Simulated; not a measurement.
Molecular dynamics, with input and output: Be₁₃O₁₃ (part 1 of 2)

- system: Be₁₃O₁₃ (Be13O13 zinc blende off disc)
- method: RKS PBE/def2-SVP

The geometry comes from this level: PBE-D4/def2-SVP.

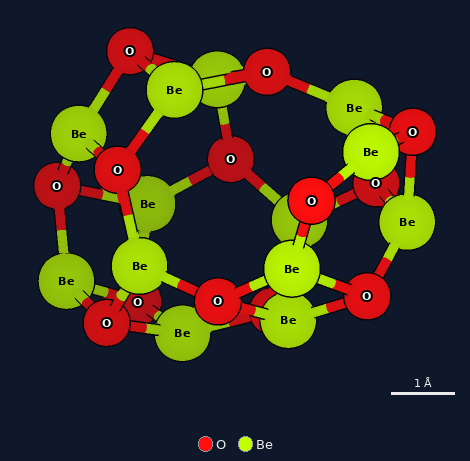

Fig. 1: The starting structure (ball-and-stick view, seen at a tilt). Sticks mark near contacts. Bond lengths as drawn: Be–O 1.43 to 1.72 Å.

Input
```yaml
crystal:
  periodic: [false, false, false]
  atoms:
    - {symbol: O, position_ang: [-2.046783, -0.606451, 2.186013]}
    - {symbol: O, position_ang: [-2.174334, 0.044709, -0.522401]}
    - {symbol: O, position_ang: [-2.014872, -2.646335, 0.391850]}
    - {symbol: O, position_ang: [0.515426, -2.600452, -0.795670]}
    - {symbol: O, position_ang: [0.154102, -0.157369, -2.038038]}
    - {symbol: O, position_ang: [-1.612036, -2.267805, -1.979315]}
    - {symbol: O, position_ang: [-0.878904, 1.382833, 1.542610]}
    - {symbol: O, position_ang: [0.195600, -1.358095, 1.603051]}
    - {symbol: O, position_ang: [2.200239, 1.596570, -1.203718]}
    - {symbol: O, position_ang: [-0.495214, 2.198133, -0.973064]}
    - {symbol: O, position_ang: [0.995867, 3.303655, 0.588435]}
    - {symbol: O, position_ang: [2.171277, -0.608664, -0.208998]}
    - {symbol: O, position_ang: [3.088667, 1.609312, 1.432138]}
    - {symbol: Be, position_ang: [-1.370740, -1.866330, 1.545757]}
    - {symbol: Be, position_ang: [-2.326302, -1.511230, -0.783475]}
    - {symbol: Be, position_ang: [-2.118897, 0.440115, 1.008825]}
    - {symbol: Be, position_ang: [-0.966884, 0.754471, -1.338451]}
    - {symbol: Be, position_ang: [-0.158671, -1.667335, -1.953932]}
    - {symbol: Be, position_ang: [-0.974682, -3.075057, -0.694908]}
    - {symbol: Be, position_ang: [1.110924, -1.625508, 0.329526]}
    - {symbol: Be, position_ang: [1.054782, 2.568030, -0.911494]}
    - {symbol: Be, position_ang: [1.548406, 0.190131, -1.442731]}
    - {symbol: Be, position_ang: [-0.502074, -0.042055, 2.143807]}
    - {symbol: Be, position_ang: [2.179106, 2.706427, 1.277147]}
    - {symbol: Be, position_ang: [-0.356103, 2.451774, 0.600236]}
    - {symbol: Be, position_ang: [2.782108, 0.786527, 0.196797]}
basis:
  gaussian: {orbitals: def2-SVP}
hamiltonian: {xc: {name: PBE}}
md: {timestep: 1 fs, n_steps: 15, ensemble: nvt_langevin, temperature: 700, initial_velocities: maxwell_boltzmann, friction: 0.01, seed: 769}
scf: {omitted_lower_state_checks: [starts]}
```

Hardware: 2 CPU threads, shared host.

Launched with:
```bash
dft run in.yaml --threads 2 --pin off --events-out ev --progress --plain --max-ram 22528MiB --backend cuda --devices 0, --max-vram 18GiB
```

Log
```
Functional definition: PBE
  name "PBE"
  cite "Perdew, Burke & Ernzerhof, Phys. Rev. Lett. 77, 3865 (1996) doi:10.1103/PhysRevLett.77.3865"
  parent pbe
  parameter kappa = 0.804
  parameter beta = 0.06672455060314922
  exchange = pbe_x(kappa = kappa, mu = beta*pi^2/3)
  correlation = pbe_c(beta = beta)
these checks for a lower state are left out or cut short: starts
3601 factors; their error is unknown
mean field evaluation 1: about -31748.6824 eV, gradient 1.9e2 eV
mean field evaluation 2: about -31436.1990 eV, gradient 4.2e2 eV
mean field evaluation 4: about -31808.3016 eV, gradient 5.7e1 eV
mean field evaluation 8: about -31814.1416 eV, gradient 3.5e-1 eV
mean field evaluation 16: about -31813.9830 eV, gradient 7.1e-3 eV
mean field -31813.98297065 eV, -1169.1423098793 hartree, gradient 1.1e-5 eV, S^2 0.000000; 0 other end points of the search recorded, 0 dependent functions left out
the calculation of the forces begins
reference -31813.98306109 eV, -1169.1423132029 hartree; 78, 78 occupied and 221, 221 virtual orbitals, 3601 factors
md step     0: t =     0.00 fs  T =   673.1 K  F+E_penalty+E_count = -31813.98297065 eV  E_kin = 2.262050 eV  (36 SCF iters)
these checks for a lower state are left out or cut short: starts, cluster_reference, orbital_swaps, neighbouring_geometries, increment
3601 factors; their error is unknown
mean field -31813.94531314 eV, -1169.1409259913 hartree, gradient 2.0e-5 eV, S^2 0.000000; 0 other end points of the search recorded, 0 dependent functions left out
[... from here on the field's lines of each further geometry are left out, up to the last ...]
md step     1: t =     1.00 fs  T =   645.0 K  F+E_penalty+E_count = -31813.94531314 eV  E_kin = 2.167767 eV  (35 SCF iters)
md step     2: t =     2.00 fs  T =   620.7 K  F+E_penalty+E_count = -31813.83559450 eV  E_kin = 2.085913 eV  (35 SCF iters)
md step     3: t =     3.00 fs  T =   546.6 K  F+E_penalty+E_count = -31813.67388273 eV  E_kin = 1.836945 eV  (35 SCF iters)
md step     4: t =     4.00 fs  T =   460.8 K  F+E_penalty+E_count = -31813.48221872 eV  E_kin = 1.548602 eV  (35 SCF iters)
md step     5: t =     5.00 fs  T =   399.2 K  F+E_penalty+E_count = -31813.28723135 eV  E_kin = 1.341614 eV  (35 SCF iters)
md step     6: t =     6.00 fs  T =   357.9 K  F+E_penalty+E_count = -31813.11231173 eV  E_kin = 1.202827 eV  (35 SCF iters)
md step     7: t =     7.00 fs  T =   322.2 K  F+E_penalty+E_count = -31812.97033148 eV  E_kin = 1.082774 eV  (35 SCF iters)
md step     8: t =     8.00 fs  T =   297.8 K  F+E_penalty+E_count = -31812.86691652 eV  E_kin = 1.000860 eV  (35 SCF iters)
md step     9: t =     9.00 fs  T =   295.6 K  F+E_penalty+E_count = -31812.79765440 eV  E_kin = 0.993597 eV  (36 SCF iters)
md step    10: t =    10.00 fs  T =   300.7 K  F+E_penalty+E_count = -31812.76212666 eV  E_kin = 1.010710 eV  (36 SCF iters)
md step    11: t =    11.00 fs  T =   273.3 K  F+E_penalty+E_count = -31812.75544722 eV  E_kin = 0.918552 eV  (37 SCF iters)
md step    12: t =    12.00 fs  T =   294.1 K  F+E_penalty+E_count = -31812.76525849 eV  E_kin = 0.988281 eV  (36 SCF iters)
md step    13: t =    13.00 fs  T =   321.4 K  F+E_penalty+E_count = -31812.77219284 eV  E_kin = 1.080164 eV  (36 SCF iters)
md step    14: t =    14.00 fs  T =   326.0 K  F+E_penalty+E_count = -31812.76220985 eV  E_kin = 1.095555 eV  (36 SCF iters)
the calculation of the forces begins
reference -31812.73166295 eV, -1169.0963251695 hartree; 78, 78 occupied and 221, 221 virtual orbitals, 3601 factors
these checks for a lower state are left out or cut short: starts
3601 factors; their error is unknown
mean field -31812.73157056 eV, -1169.0963217742 hartree, gradient 2.2e-5 eV, S^2 0.000000; 0 other end points of the search recorded, 0 dependent functions left out
the calculation of the forces begins
reference -31812.73166295 eV, -1169.0963251695 hartree; 78, 78 occupied and 221, 221 virtual orbitals, 3601 factors
md step    15: t =    15.00 fs  T =   334.5 K  F+E_penalty+E_count = -31812.73157056 eV  E_kin = 1.124258 eV  (17 SCF iters)
```

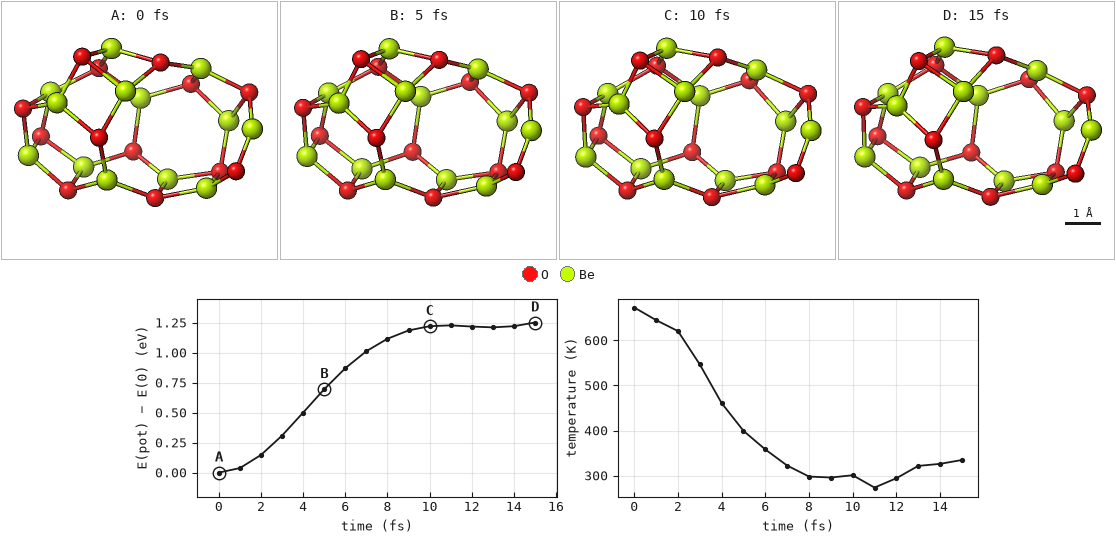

Fig. 2: Frames of the molecular dynamics (ball-and-stick, seen at a tilt) above the curves, on which the letters mark them. The trajectory kept here has 16 frames over 15 fs. The temperature starts at 673 K, ranges from 273 to 673 K and averages 305 K over the second half. The potential energy ends 1.251 eV above its first value. After an unweighted best fit of the last frame on the first, the root-mean-square displacement is 0.10 Å, and O7 has moved furthest (0.21 Å).

```
Total energy: -31812.73166295 eV, -1169.0963251695 hartree
Atom 0 at    -1.926709    -0.702573     2.181064 Å, force    -1.060830     0.992459     0.082900 eV/Å
Atom 1 at    -2.267806     0.070782    -0.500463 Å, force     0.436493    -0.662792    -1.005259 eV/Å
Atom 2 at    -2.008516    -2.550333     0.362022 Å, force    -0.027911    -1.541270     0.041274 eV/Å
Atom 3 at     0.539548    -2.562435    -0.830306 Å, force    -0.206766    -0.862967     0.490580 eV/Å
Atom 4 at     0.188738    -0.140125    -2.033090 Å, force    -1.447587    -0.009982     0.132742 eV/Å
Atom 5 at    -1.622433    -2.274498    -1.979549 Å, force     0.645624    -0.349264    -0.325961 eV/Å
Atom 6 at    -1.080678     1.447866     1.585605 Å, force     1.532212    -0.550849    -0.684775 eV/Å
Atom 7 at     0.244489    -1.473591     1.652738 Å, force     0.673533     1.036608    -0.349330 eV/Å
Atom 8 at     2.186994     1.565311    -1.188466 Å, force    -0.444372     0.619865    -0.010620 eV/Å
Atom 9 at    -0.631065     2.310874    -1.013912 Å, force     1.404404    -0.677935     0.577157 eV/Å
Atom 10 at     1.061143     3.278794     0.570959 Å, force    -1.067359    -0.620240    -0.352365 eV/Å
Atom 11 at     2.118392    -0.625219    -0.200176 Å, force     0.643132     0.833085     0.368619 eV/Å
Atom 12 at     3.201100     1.625702     1.482177 Å, force    -1.426370     0.484482    -0.707785 eV/Å
Atom 13 at    -1.264815    -1.836936     1.423150 Å, force    -0.126082    -0.358973     1.506841 eV/Å
Atom 14 at    -2.298845    -1.525800    -0.822756 Å, force    -0.464161     0.706834    -0.149303 eV/Å
Atom 15 at    -2.215942     0.351428     1.002680 Å, force     0.556909     0.593848     1.402934 eV/Å
Atom 16 at    -1.023339     0.804093    -1.272160 Å, force     0.211191    -0.325030    -0.704327 eV/Å
Atom 17 at    -0.166471    -1.678437    -1.974955 Å, force    -0.237109     0.432399    -0.044359 eV/Å
Atom 18 at    -0.905066    -3.131994    -0.581900 Å, force    -0.446169     0.981951    -1.499607 eV/Å
Atom 19 at     1.093855    -1.628970     0.332017 Å, force     0.373501    -0.221445     0.084434 eV/Å
Atom 20 at     0.999364     2.547493    -0.980108 Å, force     0.256440     0.161368     0.231672 eV/Å
Atom 21 at     1.574443     0.165782    -1.474854 Å, force     0.134932    -0.126591     0.338907 eV/Å
Atom 22 at    -0.467307    -0.037860     2.147115 Å, force    -0.678937     0.006355    -0.136115 eV/Å
Atom 23 at     2.236976     2.738559     1.297996 Å, force     0.969008    -0.752312     0.115256 eV/Å
Atom 24 at    -0.327718     2.395263     0.586039 Å, force    -0.964521     0.577715     0.676699 eV/Å
Atom 25 at     2.684282     0.808734     0.266044 Å, force     0.760795    -0.367321    -0.080210 eV/Å
Dipole moment:    -0.211844     0.072825    -0.135383 e Å
Checks for a lower state left out: starts
```

Trajectory as extended XYZ (Å, eV, eV/Å), 8 of the 16 frames kept, from step=0 to step=15
```
26
Properties=species:S:1:pos:R:3:forces:R:3 step=0 time_fs=0.0 energy=-31813.98297 temperature=673.1
O    -2.0468   -0.6065    2.1860   -0.0357  -0.0014   0.0514
O    -2.1743    0.0447   -0.5224   -0.0702   0.0258  -0.0279
O    -2.0149   -2.6463    0.3918   -0.0468  -0.0484   0.0150
O     0.5154   -2.6005   -0.7957    0.0409  -0.0600  -0.0177
O     0.1541   -0.1574   -2.0380    0.0017   0.0075  -0.0825
O    -1.6120   -2.2678   -1.9793   -0.0296  -0.0299  -0.0474
O    -0.8789    1.3828    1.5426   -0.0328   0.0382   0.0536
O     0.1956   -1.3581    1.6031    0.0231  -0.0399   0.0675
O     2.2002    1.5966   -1.2037    0.0494   0.0287  -0.0461
O    -0.4952    2.1981   -0.9731   -0.0349   0.0571  -0.0406
O     0.9959    3.3037    0.5884    0.0028   0.0593   0.0073
O     2.1713   -0.6087   -0.2090    0.0719  -0.0377  -0.0049
O     3.0887    1.6093    1.4321    0.0545   0.0055   0.0368
Be   -1.3707   -1.8663    1.5458   -0.0106  -0.0131   0.0173
Be   -2.3263   -1.5112   -0.7835   -0.0165  -0.0212  -0.0093
Be   -2.1189    0.4401    1.0088   -0.0281   0.0070   0.0223
Be   -0.9669    0.7545   -1.3385   -0.0129   0.0140  -0.0188
Be   -0.1587   -1.6673   -1.9539   -0.0034  -0.0264  -0.0173
Be   -0.9747   -3.0751   -0.6949   -0.0072  -0.0280  -0.0109
Be    1.1109   -1.6255    0.3295    0.0185  -0.0285   0.0038
Be    1.0548    2.5680   -0.9115    0.0095   0.0222  -0.0008
Be    1.5484    0.1901   -1.4427    0.0239   0.0016  -0.0156
Be   -0.5021   -0.0421    2.1438   -0.0129  -0.0010   0.0427
Be    2.1791    2.7064    1.2771    0.0122   0.0217   0.0132
Be   -0.3561    2.4518    0.6002   -0.0012   0.0332   0.0082
Be    2.7821    0.7865    0.1968    0.0344   0.0137   0.0006
26
Properties=species:S:1:pos:R:3:forces:R:3 step=2 time_fs=2.0 energy=-31813.83559 temperature=620.7
O    -2.0174   -0.6298    2.1813   -0.5117   0.6897   0.3309
O    -2.1853    0.0574   -0.5119   -0.0179  -0.3599  -0.2412
O    -2.0176   -2.6296    0.3809    0.2087  -0.1640   0.4403
O     0.5228   -2.5956   -0.7994    0.0012  -0.3390   0.0688
O     0.1586   -0.1525   -2.0476   -0.1890  -0.1570   0.1710
O    -1.6224   -2.2620   -1.9787    0.4450  -0.2738  -0.0989
O    -0.9108    1.3942    1.5408    0.1004  -0.5333   0.4863
O     0.1911   -1.3787    1.6154    0.5599   0.2219  -0.1012
O     2.1992    1.5865   -1.2020    0.0426   0.2601   0.0934
O    -0.5197    2.2108   -0.9819    0.4219   0.3087   0.3278
O     1.0009    3.3131    0.5841    0.2158  -0.5924   0.2400
O     2.1607   -0.6152   -0.2138    0.2571   0.3059   0.3667
O     3.1029    1.6157    1.4341    0.4750  -0.3181   0.4471
Be   -1.3479   -1.8337    1.5310   -0.2603  -1.0000  -0.3006
Be   -2.3245   -1.5295   -0.7847   -0.0826   0.5214  -0.0498
Be   -2.1224    0.4245    1.0051   -0.1389   0.0930   0.1905
Be   -0.9735    0.7786   -1.3172    0.0059  -0.5976  -0.4111
Be   -0.1437   -1.6878   -1.9575   -0.3073   0.5373  -0.1501
Be   -0.9593   -3.0895   -0.6784   -0.2871   0.2383  -0.2534
Be    1.1027   -1.6285    0.3298    0.1550   0.0489   0.0543
Be    1.0508    2.5628   -0.9204   -0.1492   0.1244   0.1200
Be    1.5527    0.1852   -1.4414   -0.1346  -0.0949  -0.1338
Be   -0.4940   -0.0406    2.1454   -0.0858   0.0999   0.0434
Be    2.1983    2.6905    1.2886   -0.9396   1.0205  -0.3288
Be   -0.3582    2.4242    0.6133    0.3097   0.7655  -0.5518
Be    2.7697    0.8109    0.2213   -0.0940  -0.8056  -0.7598
```

Time and hardware: the run behind this (26 atoms in its input) took 59 s of wall time on one NVIDIA H100 GPU, with 2 threads of AMD EPYC 7R13. The machine and GPU were shared, so the time is rough. The program was a development build.
